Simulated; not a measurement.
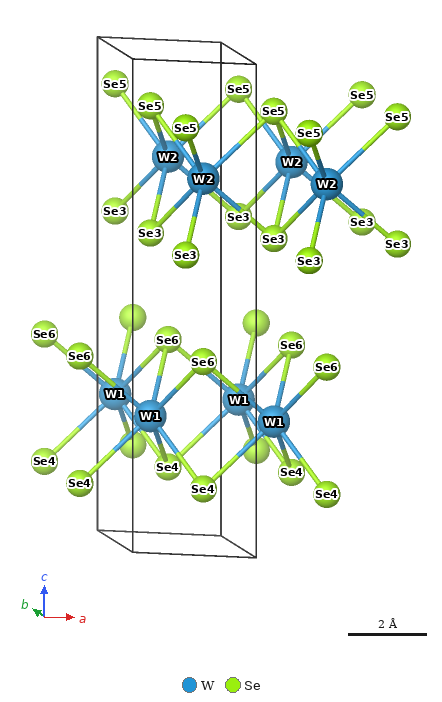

The structure (ball-and-stick view of the cell of the calculation, repeated 2 × 2 × 1, seen slightly off an axis; bonded neighbours outside the cell are drawn too; atoms are numbered from 1 in the order of the input). Near neighbours in the crystal (not all of them lie inside the picture): W has 6 Se at 2.53 Å; Se has 3 W at 2.53 Å.

# Single-point calculation of WSe2 (part 1 of 3)

- system: WSe2 (P6₃/mmc, 6 atoms in the cell)
- method: DFT PBE+U, scalar-relativistic, plane waves, PAW, Ueff = 1 eV on W atom 1 d; Ueff = 1 eV on W atom 2 d, spin-polarised

The structure derives from an entry of the Crystallography Open Database. It belongs to a series of runs on one base structure; here: random orbitals: harmonics, high filling. Figures and captions count atoms from 1; the log counts them from 0 in places.

### Input file
```yaml
crystal:
  lattice:
    - [3.28999882, 0.0, 0.0]
    - [-1.64499941, 2.84922255, 0.0]
    - [0.0, 0.0, 12.97000144]
  atoms:
    - { symbol: W, position: [0.3333333333, 0.6666666667, 0.25], spin: 2.0 }
    - { symbol: W, position: [0.6666666667, 0.3333333333, 0.75], spin: 2.0 }
    - { symbol: Se, position: [0.3333333333, 0.6666666667, 0.621] }
    - { symbol: Se, position: [0.6666666667, 0.3333333333, 0.121] }
    - { symbol: Se, position: [0.3333333333, 0.6666666667, 0.879] }
    - { symbol: Se, position: [0.6666666667, 0.3333333333, 0.379] }
basis:
  ecutwfc: 420
  ecutrho_ratio: 4
kpoints:
  mp_grid: { grid: [7, 7, 2] }
hamiltonian:
  xc: pbe
  hubbard:
    sites:
      - { site: 0, l: d, u_eff: 1.0, starting_ns: [{ spin: up, occupation_matrix: s0up }, { spin: down, occupation_matrix: s0down }] }
      - { site: 1, l: d, u_eff: 1.0, starting_ns: [{ spin: up, occupation_matrix: s1up }, { spin: down, occupation_matrix: s1down }] }
    occupation_matrices:
      s0up:
        matrix:
          - [0.02, 0.0, 0.0, 0.0, 0.0]
          - [0.0, 0.97, 0.0, 0.0, 0.0]
          - [0.0, 0.0, 0.02, 0.0, 0.0]
          - [0.0, 0.0, 0.0, 0.97, 0.0]
          - [0.0, 0.0, 0.0, 0.0, 0.02]
      s0down:
        matrix:
          - [0.02, 0.0, 0.0, 0.0, 0.0]
          - [0.0, 0.02, 0.0, 0.0, 0.0]
          - [0.0, 0.0, 0.02, 0.0, 0.0]
          - [0.0, 0.0, 0.0, 0.02, 0.0]
          - [0.0, 0.0, 0.0, 0.0, 0.02]
      s1up:
        matrix:
          - [0.02, 0.0, 0.0, 0.0, 0.0]
          - [0.0, 0.97, 0.0, 0.0, 0.0]
          - [0.0, 0.0, 0.02, 0.0, 0.0]
          - [0.0, 0.0, 0.0, 0.97, 0.0]
          - [0.0, 0.0, 0.0, 0.0, 0.02]
      s1down:
        matrix:
          - [0.02, 0.0, 0.0, 0.0, 0.0]
          - [0.0, 0.02, 0.0, 0.0, 0.0]
          - [0.0, 0.0, 0.02, 0.0, 0.0]
          - [0.0, 0.0, 0.0, 0.02, 0.0]
          - [0.0, 0.0, 0.0, 0.0, 0.02]
    ns_hold: { iters: 12 }
scf:
  occupations: { method: gaussian, width: 0.05 }
  lower_state_search: "off"
  max_iter: 150
output:
  forces: true
  stress: true
  eigenvalues: true
  populations: true
  hubbard: { sites: [{ site: 0, l: d }, { site: 1, l: d }] }
  write_density: true
  write_potential: true
  elf: true
  volumetric_format: npy
magnetization:
  spin_polarized: true
```

Run as:
```bash
dft run input.yaml --threads 4 --pin off --max-ram 6144MiB --backend cpu --events-out ev --progress --plain --runs-dir out
```

### The program's output
```
Warning: crystal.symmetry: narrowed to the stabiliser of the occupation matrices — unitary ops 24 → 8; lowered by the specified shells (site 0, l: d), (site 1, l: d); largest admitted image defect 4.4e-16, smallest excluded 7.1e-1 — at a splitting's scale: the group the occupation matrices' own texture admits
W: projections on atomic orbitals take those of the free atom [Kr 4d10 4f14] 5s2 5p6 5d4 6s2, of charge +0.00 (hamiltonian.pseudopotentials.projection_atoms); the dataset's partial waves leave at most 6.5e-5 of an orbital's norm unspanned inside its sphere
Se: projections on atomic orbitals take those of the free atom [Ar] 3d10 4s2 4p4, of charge +0.00 (hamiltonian.pseudopotentials.projection_atoms); the dataset's partial waves leave at most 2.3e-6 of an orbital's norm unspanned inside its sphere
Engine: dft, aarch64-unknown-linux-gnu
Pseudopotentials: kind: paw
Pseudopotential: W, paw, valence charge 14, recommended cutoff 420 eV (normal), W.paw
Pseudopotential: Se, paw, valence charge 16, recommended cutoff 420 eV (normal), Se.paw
Functional definition: PBE
  parameter kappa = 0.804
  parameter beta = 0.06672455060314922
  exchange = pbe_x(kappa = kappa, mu = beta*pi^2/3)
  correlation = pbe_c(beta = beta)
Crystal: 6 atoms, lattice volume = 121.580 Å³
Basis set: ecut = 420 eV, 2419 PW (Γ), exchange–correlation on 48×48×180 points (8 copies of the dense FFT grid, shifted against one another)
Bands: 58, of which v1, the nominal top of the filled ones, is band 46 counted from 1 (45 counted from 0)
Symmetry: 8 space group operations
k-points: 32 of 98
Non-local potential: W, projectors of the file, l = 0: 3, l = 1: 2, l = 2: 2, l = 3: 1
Non-local potential: Se, projectors of the file, l = 0: 2, l = 1: 2, l = 2: 3, l = 3: 1
PAW form: soft (Blöchl's): semilocal exchange-correlation on the pseudo side does not see the compensation charge
PAW one-centre angular grid: W, 590 points (default); XC on 64 Gauss nodes
PAW one-centre angular grid: Se, 590 points (default); XC on 64 Gauss nodes
Initial density: superposition of atomic densities (chi_scale 0.1, normalization cell)
Starting moments: Σ|m| = 4 μB on 2 of 6 sites
Initial wavefunctions: pseudopotential atomic-orbital guess
Functional: x = pbe(κ = 0.804, μ = 0.2195149727645171), c = pbe(β = 0.06672455060314922)
iter 1 solved again at ethr=1.96e-3 eV; its pass at ethr=3.10e-3 eV (dr2=1.80e0 eV) is discarded
```

Cost: the run behind this (6 atoms in its input) needed 41 s of wall time on 4 threads of Arm Neoverse N1, with a peak memory of 0.78 GiB. The host was shared with other jobs. The program was a development build.
